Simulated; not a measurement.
# Charge state 0 of Tl_Ca in CaO (Fm-3m), part 2 of 2

One charge state (0) of a substitutional impurity in CaO (Fm-3m), run in a cell of 54 host atoms with 1 Ca taken out and 1 Tl put in.

Plane-wave PAW DFT, r2SCAN; relaxation and single points of a defect supercell.

So far: Set-up; Relaxing the atoms, r2SCAN.

## Step 2: Relaxing the atoms, r2SCAN (continued)

Level of this step: plane-wave PAW DFT, r2SCAN; relaxation of all atoms of a defect supercell; PAW set soft_1.

The steps of the relaxation:

```
step  energy less that of the first step (eV)  largest force component (eV/Å)
   1                                   0.0000                          1.5987
   2                                  -0.4791                          1.2595
   3                                  -0.9720                          0.0384
   4                                  -0.9720                          0.0394
   5                                  -0.9726                          0.0087
```

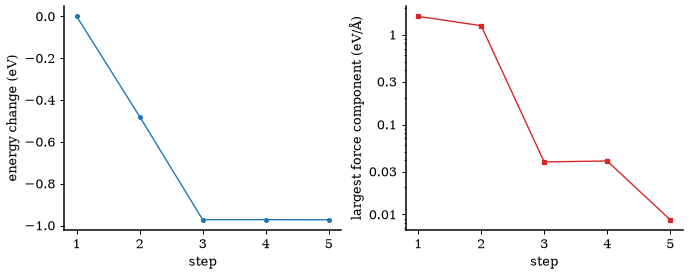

Energy and largest force along the relaxation.

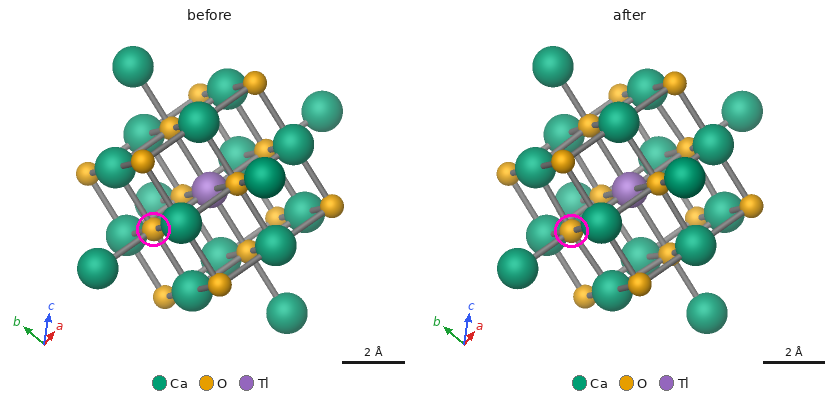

Before and after: the atoms that start within 5 Å of the centre. O32, which moves most, is ringed if it is among them.

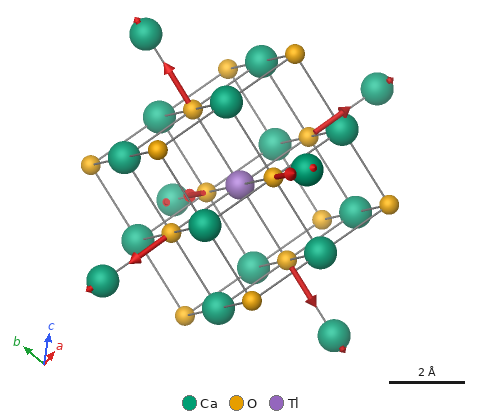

Displacements in the relaxation from the typed sites near the centre, exaggerated, the mean shift taken out; the longest in the cell stands for 0.11 Å.

The atoms that moved most (Å, from the sites as typed, ahead of the random displacement, the mean shift of all atoms taken out):

```
atom      dx      dy      dz  length
 O32  -0.002  -0.113  -0.001   0.113
 O50   0.001   0.002   0.113   0.113
 O44  -0.113  -0.001  -0.001   0.113
 O34   0.113   0.001   0.001   0.113
 O28  -0.001  -0.001  -0.112   0.112
 O46   0.001   0.112   0.001   0.112
Ca11   0.000   0.018   0.000   0.018
Ca23   0.018  -0.001  -0.001   0.018
```

The largest force component ends at 0.0087 eV/Å, within the tolerance of 0.02 eV/Å. The energy fell by 0.97 eV, counted from the randomly displaced start.

Neighbours of Tl51 at the end:

```
atom  distance (Å)
 O46         2.508
 O50         2.510
 O44         2.510
 O34         2.511
 O28         2.511
 O32         2.513
 Ca9         3.394
Ca15         3.394
Ca47         3.395
Ca53         3.395
Ca13         3.395
Ca39         3.396
Ca45         3.396
Ca35         3.396
Ca21         3.396
Ca37         3.396
```

## Step 3: Levels and charges at this geometry

The relaxed structure is kept and the sampling changed to a 2×2×2 shifted mesh. This run also reports how far each state near the gap is spread, and the spin density at the nuclei.

The sampling is now a 2×2×2 shifted mesh.

File q0_M1.point/input.yaml:

```yaml
crystal:
  checkpoint: "../q0_M1.relax.run"
  host: checkpoint
basis:
  ecutwfc: 500
  xc_grid: 2
hamiltonian:
  xc: r2scan
  pseudopotentials: { kind: paw, paw: { folder: soft_1 } }
kpoints:
  mp_grid: { grid: [2, 2, 2], shift: [0.5, 0.5, 0.5] }
magnetization:
  spin_polarized: true
  initial_magnetization: 1
  spin_locking: { lock_magnetization: hard }
scf:
  occupations: { method: fermi_dirac, width: 0.01 }
  max_iter: 100
output:
  forces: true
  eigenvalues: true
  charged_corrections:
    epsilon: 3.85
    static_epsilon: 16.67
    defect_position: [0.666667, 0.666667, 0.333333]
  eigenstates: { localisation: true }
  populations: true
  efg: {}
  band_densities: [{ bands: [v1, v1] }, { bands: [c1, c1] }]
  write_density: true
  write_potential: true
  volumetric_format: npy
  elf: true
checkpoint:
  read: "../q0_M1.relax.run"
  write: "../q0_M1.point.run"
  compress: false
  write_wavefunctions: false
  write_every: 100000
```

Run with:

```bash
dft run input.yaml --threads 4 --pin off --max-ram 15073MiB --backend cpu --events-out ev --progress --plain --runs-dir out
```

Numbers of over 12 decimals in the logs are rounded to 6 here.

What it wrote:

```text
[...]
crystal.checkpoint: the structure is that of <dir>, a `relax` run, at its step 5: its result, under r2scan at a charge of 0 e; 54 atoms read, 0 with a starting moment; crystal.structure_sha256 for this input is
Tl: output.efg is read without spin–orbit coupling, which moves field gradients at and beside such atoms by some per cent and up to a factor of two; PAW files take it under magnetization.noncollinear and magnetization.spin_orbit
[...]
Crystal: 54 atoms, lattice volume = 744.345 Å³
Basis set: ecut = 500 eV, 18883 PW (Γ), exchange–correlation on 150×150×150 points (8 copies of the dense FFT grid, shifted against one another)
Bands: 272, of which v1, the nominal top of the filled ones, is band 218 counted from 1 (217 counted from 0)
Symmetry: 1 space group operations
[...]
k-points: 4 of 8 (time reversal used)
[...]
Stability of the state it starts from, as read at its close in the collinear treatment: not read, because the mixer in use, unlike msr1, does not test its closes by its own steps (another_mixer); its run was given moments
Starting moments: Σ|m| = 1 μB on 54 of 54 sites; this step starts from the density that it was given
[...]
SCF iter   8: F=-74273.531820 eV  HF=-74273.531820 eV  |F-HF|=2.76e-9  |Δ(HF+E_count)|=   1.95e-9  Δρ=6.89e-7 (↑6.72e-7 ↓6.89e-7)  dr2=9.58e-9  dr2_τ=1.91e-10  dr2_m=1.84e-10  M=1.000 μB ∫|m|=1.213 μB  ethr=9.70e-12  ⟨swp⟩=6.5  Hψ=9651  notcnv=0
SCF 1 converged in 8 iterations: F = -74273.531820 eV  dr2 = 9.58e-9
[...]
this state was not tested for a lower state beside it, because the mixer in use, unlike msr1, does not test its closes by its own steps (another_mixer; see scf.mixing.algorithm and scf.lower_state_search)
SCF converged after 8 iterations
Magnetization: 1.0000 μB (218.0000 up, 217.0000 down)
Absolute magnetization: 1.1894 μB (∫|ρ↑−ρ↓|, with the PAW one-centre terms)
[...]
Per-site moments (μB) at R_I (Å): [(0.00363661, 0.949705), (0.00101929, 0.986277), (-3.137739030259417e-5, 0.988305), [... 51 left out ...]
Free energy (F): -74273.531820 eV
[...]
Internal energy: -74273.531820 eV  (E = F + TS)
E sigma→0 (E₀):  -74273.531820 eV
Fermi energy:    9.626414 (↑ 10.733077, ↓ 8.698211) eV
[...]
--- Forces (eV/Å), atoms counted from 1 ---
  atom   1  Ca     0.00804554     0.00605676     0.00282175
  atom   2  O     -0.00596184    -0.00780297    -0.00062818
  [... 6 atoms left out ...]
  atom   9  Ca     0.00022545    -0.00250556    -0.00235590
  [... 5 atoms left out ...]
  atom  15  Ca    -0.00134767    -0.00160192    -0.00079524
  [... 12 atoms left out ...]
  atom  28  O      0.00879094     0.00284159    -0.01157799
  [... 3 atoms left out ...]
  atom  32  O      0.00959678    -0.00718290     0.00563211
  [... 1 atom left out ...]
  atom  34  O      0.01212452    -0.01007326    -0.00709606
  [... 9 atoms left out ...]
  atom  44  O     -0.01068925     0.00342844     0.00717166
  [... 1 atom left out ...]
  atom  46  O     -0.00579973     0.01677607    -0.00820373
  [... 3 atoms left out ...]
  atom  50  O     -0.00854274    -0.01024380     0.01020015
  atom  51  Tl     0.00141673    -0.00851467    -0.00215504
  [... 1 atom left out ...]
  atom  53  Ca     0.00090329     0.00025256    -0.00111901
  [... 1 atom left out ...]
  max |Σ_I F_I| component: 1.08e-1 eV/Å
--- PAW observables at the nuclei: V_zz in 10²¹ V/m², potentials from the cell's mean, atoms counted from 1 ---
  [... 16 lines on atoms farther from the defect left out ...]
  atom   9  Ca V_zz =    +0.563207   η = 0.4519   by run symmetry: allowed
            electrostatic potential = -2217.028277 V   contact ρ = 41614.011842 e/Å³   contact ρ_s (e/Å³): all electrons -0.019492, valence -0.020490
  [... 10 lines on atoms farther from the defect left out ...]
  atom  15  Ca V_zz =    +0.559594   η = 0.5332   by run symmetry: allowed
[...]
atom  28  O  V_zz =    +3.167505   η = 0.0013   by run symmetry: allowed
[...]
atom  32  O  V_zz =    +3.156959   η = 0.0016   by run symmetry: allowed
[...]
atom  34  O  V_zz =    +3.172559   η = 0.0017   by run symmetry: allowed
[...]
atom  44  O  V_zz =    +3.171876   η = 0.0011   by run symmetry: allowed
[...]
atom  46  O  V_zz =    +3.190210   η = 0.0020   by run symmetry: allowed
[...]
atom  50  O  V_zz =    +3.173454   η = 0.0012   by run symmetry: allowed
[...]
atom  51  Tl V_zz =    -0.052955   η = 0.2378   by run symmetry: allowed
[...]
atom  53  Ca V_zz =    +0.565657   η = 0.4992   by run symmetry: allowed
[...]
--- Band table (eV; the first three rows and the last of 8) ---
[...]
[... further k-points left out ...]
--- Löwdin populations: 54 sites ---
  site symbol       q [e]    m [muB]
     0     Ca      8.3319     0.0016
     1      O      7.3663     0.0012
  [... 6 atoms left out ...]
     8     Ca      8.3248     0.0009
  [... 5 atoms left out ...]
    14     Ca      8.3247     0.0009
  [... 12 atoms left out ...]
    27      O      7.2257     0.1093
  [... 3 atoms left out ...]
    31      O      7.2261     0.1094
  [... 1 atom left out ...]
    33      O      7.2257     0.1094
  [... 9 atoms left out ...]
    43      O      7.2256     0.1094
  [... 1 atom left out ...]
    45      O      7.2252     0.1095
  [... 3 atoms left out ...]
    49      O      7.2255     0.1095
    50     Tl     12.7575     0.3136
  [... 1 atom left out ...]
    52     Ca      8.3248     0.0009
  [... 1 atom left out ...]
  spilling = 0.017492 (of n_electrons = 435.000000)
--- Band densities, each state counted as filled ---
  window                                       electrons  max residual (eV)  cut levels
  bands: [v1, v1]                    1.000000 + 1.000000             8.5e-5           0
  bands: [c1, c1]                    1.000000 + 1.000000             1.2e-4           0
```

Elapsed: 4.4 min, on 4 threads of Arm Neoverse V1, shared host; peak memory 5.3 GiB.

Under r2SCAN at a 2×2×2 shifted mesh the largest force component on this structure is 0.02 eV/Å.

States next to the filling edge at the first k-point, on the run's own zero (eigenstates.tsv). The participation number counts the atoms that a state is spread over, of 54; bands count from 0.

```
spin  band  energy (eV)  occupation  participation  largest share on  share
down   211        7.178        1.00           26.3                O4   0.06
down   212        7.310        1.00           28.7               O40   0.05
down   213        7.318        1.00           13.7               O34   0.16
down   214        7.318        1.00           13.7               O50   0.14
down   215        7.498        1.00           28.3               O28   0.05
down   216        7.498        1.00           28.3               O34   0.06
down   217        9.891        0.00            6.7              Tl51   0.30
down   218       12.315        0.00           44.2               Ca5   0.03
down   219       12.365        0.00           43.8               Ca5   0.03
down   220       12.365        0.00           43.8               Ca5   0.03
down   221       12.823        0.00           42.2              Ca11   0.04
  up   212        7.165        1.00           25.6               O18   0.07
  up   213        7.165        1.00           25.5                O4   0.06
  up   214        7.291        1.00           27.0               O20   0.05
  up   215        7.453        1.00           28.2               O26   0.04
  up   216        7.453        1.00           28.2               O26   0.04
  up   217        9.308        1.00            6.7              Tl51   0.30
  up   218       12.310        0.00           44.5               Ca5   0.03
  up   219       12.363        0.00           43.9               Ca5   0.03
  up   220       12.363        0.00           43.9               Ca5   0.03
  up   221       12.802        0.00           41.7              Ca15   0.04
  up   222       12.844        0.00           42.8               Ca1   0.04
```

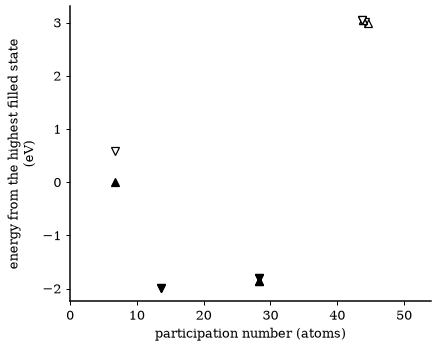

States next to the filling edge at the first k-point: energy against spread. Filled marks are occupied, open marks empty; triangles up and down are the spins.

Under r2SCAN at the first k-point of a 2×2×2 shifted mesh, the highest filled state is spin up, spread over 7 of 54 atoms, and the lowest empty one, 0.58 eV above it, is spin down, spread over 7 of 54 atoms.

Valence electrons by atom (Löwdin), nearest atoms first, with the excess over far atoms of the same element, which can also hold differences between inequivalent host sites (the log counts sites from 0):

```
atom  distance from the centre (Å)  electrons  excess
Tl51                          0.01     12.757       -
 O46                          2.50      7.225  -0.142
 O50                          2.50      7.226  -0.141
 O44                          2.51      7.226  -0.141
 O34                          2.51      7.226  -0.141
 O28                          2.52      7.226  -0.141
 O32                          2.52      7.226  -0.141
Ca15                          3.38      8.325  -0.010
```

The largest moments in the atoms' spheres: Tl51 0.19, O50 0.11, O46 0.11, O44 0.11, O32 0.11, O34 0.11 μB.

Contact couplings A = (2/3) μ0 ge μB gN μN ρs / (2S h), for each element's most abundant magnetic isotope:

```
atom  isotope  distance from the centre (Å)  contact spin density (e/Å³)  A (MHz)
Tl51    205Tl                          0.01                          243  94528.4
 O46      17O                          2.50                        0.600    -53.9
 O50      17O                          2.50                        0.600    -53.9
 O44      17O                          2.51                        0.599    -53.9
 O34      17O                          2.51                        0.599    -53.8
 O28      17O                          2.52                        0.599    -53.8
 O32      17O                          2.52                        0.599    -53.8
 Ca1     43Ca                          4.81                        0.106     -4.7
 Ca7     43Ca                          4.81                        0.106     -4.7
Ca23     43Ca                          4.81                        0.106     -4.7
```

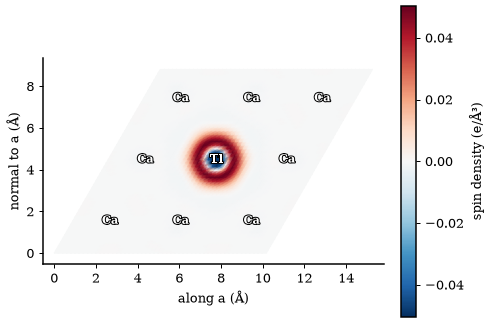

Spin density in the ac plane at fractional y = 0.667, through the centre, with atoms of Ca and Tl within 0.45 Å of it.

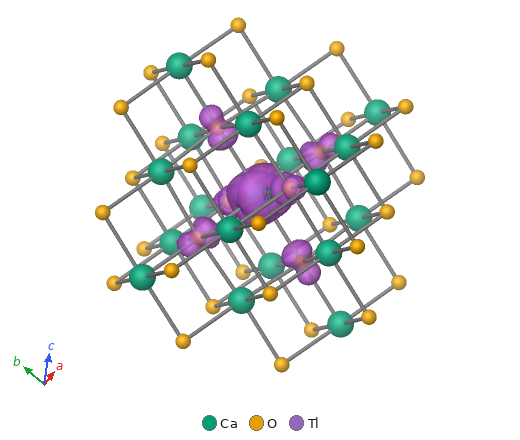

Surfaces of spin density = ±0.042 e/Å³, which hold about 50 % of the integral of its size. The two colours are the two signs. Atoms within 5.5 Å of the centre are drawn.

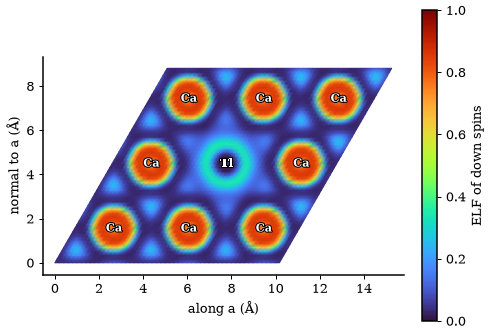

ELF of down spins in the ac plane at fractional y = 0.667, through the centre, with atoms of Ca and Tl within 0.45 Å of it. It is the smooth field of the valence electrons, not physical close to the nuclei.

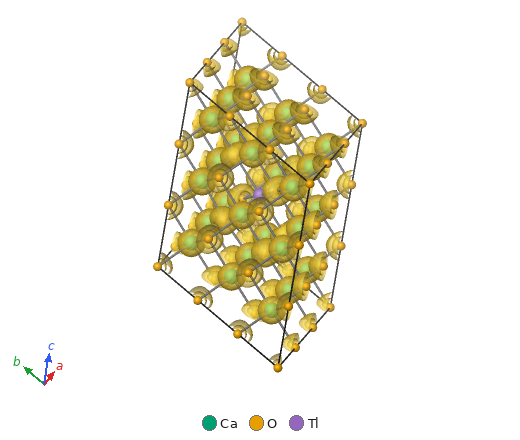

Surface of ELF of down spins = 0.79. Bonds to atoms that aren't drawn are left out.

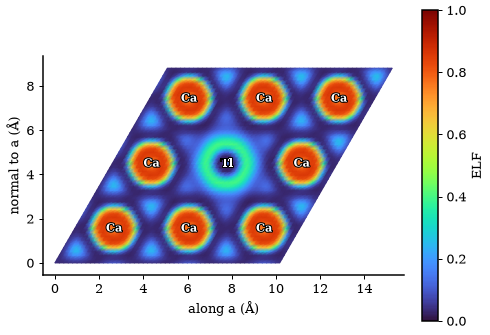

ELF in the ac plane at fractional y = 0.667, through the centre, with atoms of Ca and Tl within 0.45 Å of it. It is the smooth field of the valence electrons, not physical close to the nuclei.

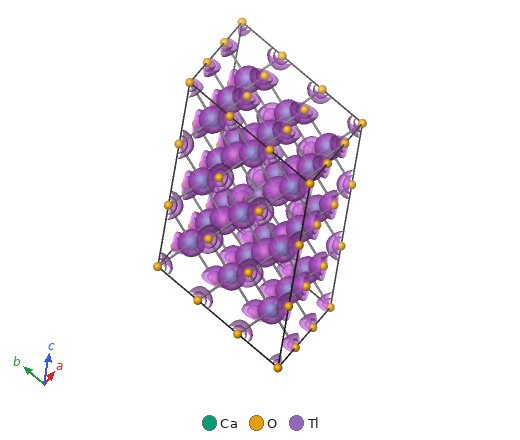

Surface of ELF = 0.79. Bonds to atoms that aren't drawn are left out.

From the caveats of place-levels on the r2SCAN run of this state at a 2×2×2 shifted mesh, each cut to its opening words:

- charge 0 (1 μB): its alignment with the host at atomic sites is doubtful: the cell is too small to show whether the defect's potential has decayed: take a larger one
- charge 0 (1 μB): flagged: stability check not made

## Step 4: Outcome

- charge: 0
- total moment: 1.00 μB, locked in the input
- energy gained in the first finished relaxation of this state as set up: 0.97 eV, from the randomly displaced start
- largest displacement from the ideal sites: 0.11 Å
- neighbours of Tl51: O 2.51, O 2.51, O 2.51, O 2.51, O 2.51, O 2.51 Å
- move of Tl51 off its site: 0.00 Å
- highest filled state at the first k-point: spin up, spread over 7 of 54 atoms
- lowest empty state at the first k-point: 0.58 eV above it, spin down, spread over 7 of 54 atoms
- largest moment in an atom's sphere: 0.19 μB on Tl51
- largest contact hyperfine coupling: 94528 MHz (205Tl, Tl51)

In words: At charge 0 the cell relaxes by 0.97 eV from its start (a figure that depends in part on that start) in its first finished relaxation; after the last one (r2SCAN) atoms stand up to 0.11 Å from the ideal sites; at the first k-point the highest filled state is spread over 7 of 54 atoms and the lowest empty one lies 0.58 eV above it. place-levels (r2SCAN) holds charge 0 at 1 μB, and puts (+1/0) at 2.08 eV and (0/−1) at 2.18 eV above the valence top, with a gap of 4.20 eV. The energy fell by 0.973 eV from the randomly displaced start; against the sites as typed, O32 ends farthest off, by 0.11 Å, once the mean shift is taken out. Keep in mind: r2SCAN makes the gap too small and tends to spread out bound carriers; spin–orbit coupling, which can matter with heavy atoms, is left out.

[Logs are printed without paths, hosts, clocks, repeated set-up lines and the standing remarks that a program may print on its own settings, such as how far it seeks lower states.]

[Hosts, paths, dates, database ids (printed as entryN), source tags and the programs' standing remarks are cut or masked in the printed files.]

[A defect's name tells the site on which it was built; relaxed atoms can leave that site.]

[For some hosts the program warned that the k-mesh of the response run may be too coarse for force constants and the static dielectric constant; such warnings are not shown here.]
